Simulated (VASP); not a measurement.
# Pa: convergence with the plane-wave cutoff and PAW data sets, part 2 of 2

Aim: find what the plane-wave cutoff and PAW data sets change for Pa, and what they cost. The series runs use PBEsol. The start is a cell from a database of measured crystal structures.

VASP 6.6.1, plane waves and PAW; the level of theory is named at each step.

Still holding for the runs below: This run has no spin polarisation. Its electron count is odd, so without a moment it is a metal by construction. The k-mesh is coarse for a metal.

So far. Step 7 (Plane-wave cutoff: ENCUT = 330): Against the run before the energy moves by -2.48 meV an atom and the pressure by +0.09 GPa, after 12 cycles in 7.2 s.

**8. Plane-wave cutoff: ENCUT = 400**

Level of this step: PBEsol; plane waves and PAW (Pa) (VASP).

The input, INCAR:

```
SYSTEM = Pa
PREC = Accurate
ENCUT = 400
EDIFF = 1E-06
NELM = 100
ISMEAR = -1
SIGMA = 0.05
LREAL = .FALSE.
ALGO = Normal
GGA = PS
NBANDS = 12
LORBIT = 11
LWAVE = .FALSE.
LCHARG = .FALSE.
KPAR = 2
ISIF = 2
```

The input, POSCAR:

```
Pa
1.0
   -1.9625000000      1.9625000000      1.6190000000
    1.9625000000     -1.9625000000      1.6190000000
    1.9625000000      1.9625000000     -1.6190000000
Pa
1
Direct
    0.0000000000      0.0000000000      0.0000000000
```

The input, KPOINTS:

```
Automatic mesh
0
Gamma
9 9 9
0 0 0
```

PAW data sets: Pa (PBE family, release 64).

On the command line:

```bash
mpirun -np 2 vasp_std
```

Output:

```text
[... set-up lines as in an earlier step ...]
 entering main loop
       N       E                     dE             d eps       ncg     rms          rms(c)
DAV:   1     0.948849101420E+02    0.94885E+02   -0.45599E+03  1808   0.912E+02
DAV:   2    -0.207258952341E+01   -0.96957E+02   -0.93211E+02  2088   0.228E+02
DAV:   3    -0.982703480333E+01   -0.77544E+01   -0.73999E+01  2304   0.749E+01
DAV:   4    -0.104142912198E+02   -0.58726E+00   -0.57692E+00  3288   0.180E+01
[...]
DAV:  10    -0.101998954949E+02   -0.28208E-06   -0.22829E-04  2732   0.138E-01    0.302E-02
DAV:  11    -0.101998888730E+02    0.66220E-05   -0.44166E-05  2760   0.649E-02    0.610E-03
DAV:  12    -0.101998886314E+02    0.24161E-06   -0.14350E-06  1840   0.120E-02
   1 F= -.10199889E+02 E0= -.10189330E+02  d E =-.211176E-01
```

Run time: 11 s. Hardware: 2 MPI ranks of AMD EPYC 7R43, shared host; peak memory 0.25 GiB.

Parts of OUTCAR (step 8):

```text
  Total       -0.6273617     -0.6273617     -0.9087593      0.0000000     -0.0000000      0.0000000
  in kB      -40.2997568    -40.2997568    -58.3758596      0.0000000     -0.0000000      0.0000000
  external PRESSURE =     -46.3251244 kB  Pullay stress =       0.0000000 kB

 POSITION                                       TOTAL-FORCE (eV/Angst)
 -----------------------------------------------------------------------------------
      0.00000      0.00000      0.00000         0.000000     -0.000000     -0.000000
 -----------------------------------------------------------------------------------
    total drift:                               -0.000000     -0.000000      0.000000

  FREE ENERGIE OF THE ION-ELECTRON SYSTEM (eV)
  ---------------------------------------------------
  free  energy   TOTEN  =       -10.1998886314 eV

  energy  without entropy=      -10.1787709962  energy(sigma->0) =      -10.18932981

[... 1 part as in an earlier step ...]

[... 2 further parts left out ...]
[key lines of the parts left out:]
E-fermi :  12.6030
```

Against the run before the energy moves by -1.84 meV an atom and the pressure by +0.12 GPa, after 12 cycles in 11 s.

**9. Plane-wave cutoff: ENCUT = 500**

Changes to INCAR since step 8:

```diff
@@ -2,3 +2,3 @@
 PREC = Accurate
-ENCUT = 400
+ENCUT = 500
 EDIFF = 1E-06
```

POSCAR is that of step 8.

KPOINTS is that of step 8.

On the command line:

```bash
mpirun -np 2 vasp_std
```

Output:

```text
[... set-up lines as in an earlier step ...]
 entering main loop
       N       E                     dE             d eps       ncg     rms          rms(c)
DAV:   1     0.105747594419E+03    0.10575E+03   -0.53451E+03  1800   0.111E+03
DAV:   2    -0.998197031634E+00   -0.10675E+03   -0.10291E+03  2056   0.246E+02
DAV:   3    -0.970507039075E+01   -0.87069E+01   -0.83202E+01  2380   0.813E+01
DAV:   4    -0.104094686125E+02   -0.70440E+00   -0.65373E+00  3256   0.193E+01
[...]
DAV:  10    -0.102001701065E+02    0.16499E-06   -0.19663E-04  2716   0.130E-01    0.267E-02
DAV:  11    -0.102001646839E+02    0.54226E-05   -0.35392E-05  2780   0.591E-02    0.585E-03
DAV:  12    -0.102001644797E+02    0.20414E-06   -0.11816E-06  1656   0.113E-02
   1 F= -.10200164E+02 E0= -.10189605E+02  d E =-.211195E-01
```

It took 12 s on 2 MPI ranks; peak memory 0.25 GiB.

Parts of OUTCAR (step 9):

```text
  Total       -0.6295230     -0.6295230     -0.9118202      0.0000000      0.0000000      0.0000000
  in kB      -40.4385938    -40.4385938    -58.5724812      0.0000000      0.0000000      0.0000000
  external PRESSURE =     -46.4832229 kB  Pullay stress =       0.0000000 kB

 POSITION                                       TOTAL-FORCE (eV/Angst)
 -----------------------------------------------------------------------------------
      0.00000      0.00000      0.00000        -0.000000      0.000000      0.000000
 -----------------------------------------------------------------------------------
    total drift:                                0.000000     -0.000000     -0.000000

  FREE ENERGIE OF THE ION-ELECTRON SYSTEM (eV)
  ---------------------------------------------------
  free  energy   TOTEN  =       -10.2001644797 eV

  energy  without entropy=      -10.1790449577  energy(sigma->0) =      -10.18960472

[... 1 part as in an earlier step ...]

[... 2 further parts left out ...]
[key lines of the parts left out:]
E-fermi :  12.6026
```

Against the run before the energy moves by -0.27 meV an atom and the pressure by -0.02 GPa, after 12 cycles in 12 s.

**10. The plane-wave cutoff series as a table**

This step: convergence of PBEsol results with the cutoff; plane waves and PAW (VASP 6.6.1).

Derived from the runs above.

Differences are taken from the run with ENCUT = 500. Results of the series, by row:

```
    setting     status  energy less the reference (meV/atom)  pressure (GPa)  SCF cycles  wall time (s)
ENCUT = 150  converged                                  1091          -55.08          12            3.4
ENCUT = 190  converged                                 61.75          -9.656          12            3.6
ENCUT = 230  converged                                -2.802           -4.79          12            4.8
ENCUT = 250  converged                               -0.2085          -4.703          12            6.2
ENCUT = 290  converged                                 4.596          -4.848          12              6
ENCUT = 330  converged                                 2.116          -4.756          12            7.2
ENCUT = 400  converged                                0.2749          -4.633          12           11.4
ENCUT = 500  converged                                     0          -4.648          12           12.2
```

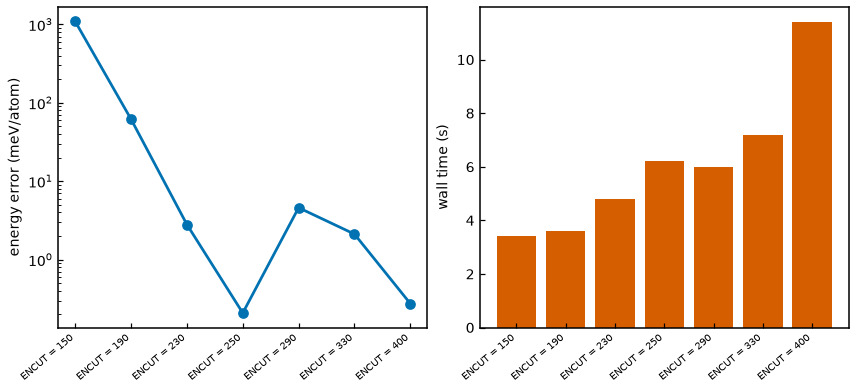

The energy error in size, against the reference run (errors under 0.01 are drawn at 0.01), and the wall time by setting.

**11. PAW data sets: minimal 64: Pa**

This step: PBEsol; plane waves and PAW (Pa) (VASP 6.6.1).

Data sets differ in which electrons are valence and how hard the partial waves are.

Changes to INCAR since step 9:

```diff
@@ -2,3 +2,3 @@
 PREC = Accurate
-ENCUT = 500
+ENCUT = 400
 EDIFF = 1E-06
```

POSCAR is that of step 9.

KPOINTS is that of step 9.

On the command line:

```bash
mpirun -np 2 vasp_std
```

Output:

```text
[... set-up lines as in an earlier step ...]
 entering main loop
       N       E                     dE             d eps       ncg     rms          rms(c)
[... 12 cycles as in an earlier step ...]
   1 F= -.10199889E+02 E0= -.10189330E+02  d E =-.211176E-01
```

The job ended after 12 s (2 MPI ranks; peak memory 0.24 GiB; 22 s of CPU time).

Parts of OUTCAR (step 11):

```text
   ENCUT  =  400.0 eV  29.40 Ry    5.42 a.u.   5.24  5.24  5.24*2*pi/ulx,y,z

   NELECT =      13.0000    total number of electrons

 E-fermi :  12.6030

 k-point     1 :       0.0000    0.0000    0.0000
  band No.  band energies     occupation
    ...
      4      -3.4846      2.00000
      5       7.9811      2.00000
      6      12.3410      1.98946
      7      12.3410      1.98946
      8      12.4853      1.82662
      9      13.2582      0.00000
     10      14.5432      0.00000
     11      14.5432      0.00000
     12      15.4284      0.00000

[... 10 parts as in an earlier step ...]

[... 10 further parts left out ...]
```

Numbers from this step:

- pressure: -4.633 GPa

The series starts at -10.1893 eV an atom and -4.63 GPa, after 12 cycles in 12 s.

**12. PAW data sets: recommended 54: Pa**

INCAR is that of step 11.

POSCAR is that of step 11.

KPOINTS is that of step 11.

PAW data sets: Pa (PBE family, release 54).

On the command line:

```bash
mpirun -np 2 vasp_std
```

Output:

```text
[... set-up lines as in an earlier step ...]
 entering main loop
       N       E                     dE             d eps       ncg     rms          rms(c)
[... 12 cycles as in an earlier step ...]
   1 F= -.10199889E+02 E0= -.10189330E+02  d E =-.211176E-01
```

It took 11 s on 2 MPI ranks; peak memory 0.25 GiB; 21 s of CPU time.

Parts of OUTCAR (step 12):

```text
[... 6 parts as in an earlier step ...]

[... 1 further part left out ...]
[key lines of the parts left out:]
E-fermi :  12.6030
```

With 13 valence electrons the pressure is -4.63 GPa, +0.00 GPa from the first of the series, after 12 cycles in 11 s.

**13. PAW data sets: soft 64: Pa s**

This step: PBEsol; plane waves and PAW (Pa_s) (VASP 6.6.1).

Changes to INCAR since step 12:

```diff
@@ -10,3 +10,3 @@
 GGA = PS
-NBANDS = 12
+NBANDS = 11
 LORBIT = 11
```

POSCAR is that of step 12.

KPOINTS is that of step 12.

The projector-augmented-wave data sets are Pa_s (PBE family, release 64).

On the command line:

```bash
mpirun -np 2 vasp_std
```

Output:

```text
[... set-up lines as in an earlier step ...]
 entering main loop
       N       E                     dE             d eps       ncg     rms          rms(c)
DAV:   1     0.387700714411E+02    0.38770E+02   -0.34888E+03  1706   0.997E+02
DAV:   2    -0.799788470729E+01   -0.46768E+02   -0.44778E+02  1682   0.170E+02
DAV:   3    -0.102157611991E+02   -0.22179E+01   -0.20586E+01  2744   0.408E+01
DAV:   4    -0.102616364693E+02   -0.45875E-01   -0.45216E-01  2739   0.418E+00
[...]
DAV:   9    -0.101295740098E+02   -0.13009E-04   -0.42651E-04  2668   0.324E-01    0.279E-02
DAV:  10    -0.101295833176E+02   -0.93078E-05   -0.30965E-05  2818   0.553E-02    0.794E-03
DAV:  11    -0.101295832596E+02    0.57988E-07   -0.27123E-06  2392   0.253E-02
   1 F= -.10129583E+02 E0= -.10119006E+02  d E =-.211546E-01
```

Run time: 10 s. Hardware: 2 MPI ranks; peak memory 0.27 GiB; 19 s of CPU time.

OUTCAR, selected parts (step 13):

```text
  Total       -0.4901247     -0.4901247     -0.7423369      0.0000000     -0.0000000      0.0000000
  in kB      -31.4840792    -31.4840792    -47.6854021      0.0000000     -0.0000000      0.0000000
  external PRESSURE =     -36.8845202 kB  Pullay stress =       0.0000000 kB

  FREE ENERGIE OF THE ION-ELECTRON SYSTEM (eV)
  ---------------------------------------------------
  free  energy   TOTEN  =       -10.1295832596 eV

  energy  without entropy=      -10.1084286480  energy(sigma->0) =      -10.11900595

[... 2 parts as in an earlier step ...]

[... 2 further parts left out ...]
[key lines of the parts left out:]
E-fermi :   5.6745
```

With 11 valence electrons the pressure is -3.69 GPa, +0.94 GPa from the first of the series, after 11 cycles in 10 s.

**14. The PAW data sets series as a table**

This step: convergence of PBEsol results with the datasets; plane waves and PAW (VASP 6.6.1).

No new run; the numbers come from the runs before.

Results of the series, by row:

```
                   setting     status  pressure (GPa)  SCF cycles  wall time (s)
    minimal 64: Pa, 400 eV  converged          -4.633          12           11.6
recommended 54: Pa, 400 eV  converged          -4.633          12             11
     soft 64: Pa_s, 400 eV  converged          -3.688          11           10.2
```

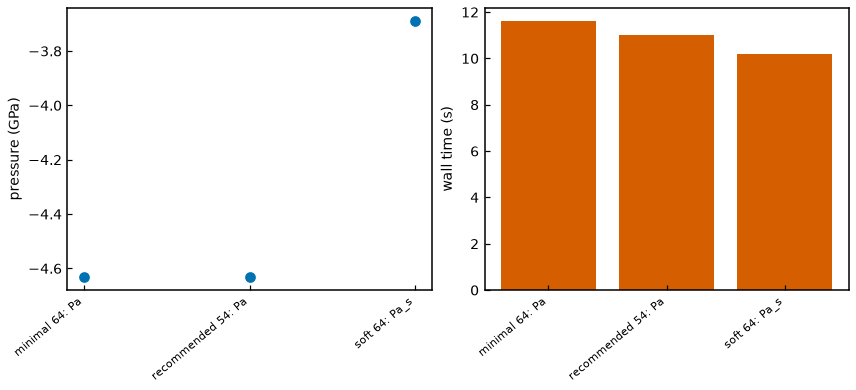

The pressure and the wall time by setting.

**15. Results**

```json
{
 "plane-wave cutoff from which the energy stays within 10 meV/atom of the reference": "ENCUT = 230",
 "plane-wave cutoff from which the energy stays within 1 meV/atom of the reference": "ENCUT = 400",
 "plane-wave cutoff from which the pressure stays within 0.2 GPa of the reference": "ENCUT = 230",
 "spread of the pressure over the plane-wave cutoff": "50.4 GPa",
 "spread of the energy over the plane-wave cutoff": "1094 meV/atom",
 "spread of the pressure over the PAW data sets": "0.944 GPa"
}
```

What this shows: From ENCUT = 400 on, the energy stays within 1 meV an atom of the reference, at 93 % of its time. The pressure holds within 0.2 GPa from ENCUT = 230 on. These cutoffs are 0.6 to 2 times the default of the data sets, about 250 eV; at the default the run is off by -0.2 meV an atom, -0.05 GPa, and at 1.3 times by +2.1 meV an atom, -0.11 GPa. Energy differences between like cells converge faster than these totals. The choice of data set moves the pressure between -4.63 GPa (minimal 64: Pa) and -3.69 GPa (soft 64: Pa_s); all ran at 400 eV. Differences are taken from the run with ENCUT = 500, which is itself not the exact limit. Data sets differ in their zero of energy, so energies are not compared. Forces vanish by symmetry in this cell, so the series can't test them. The runs at ENCUT = 150; ENCUT = 190 are over 30 meV an atom or 2 GPa off and describe the material poorly.

[Lines on the potential files, build, host, timing and source positions are cut from VASP's logs without a mark.]

[Logs are printed without paths, hosts, clocks, repeated set-up lines and the standing remarks that a program may print on its own settings, such as how far it seeks lower states.]

[Hosts, paths, dates, database ids (printed as entryN), source tags and the programs' standing remarks are cut or masked in the printed files.]

[A measured line is paired with the nearest computed mode of its activity, which favours agreement.]

[In band tables of VASP the shares of atoms and orbitals are scaled to a sum of 1 inside the atoms' spheres.]
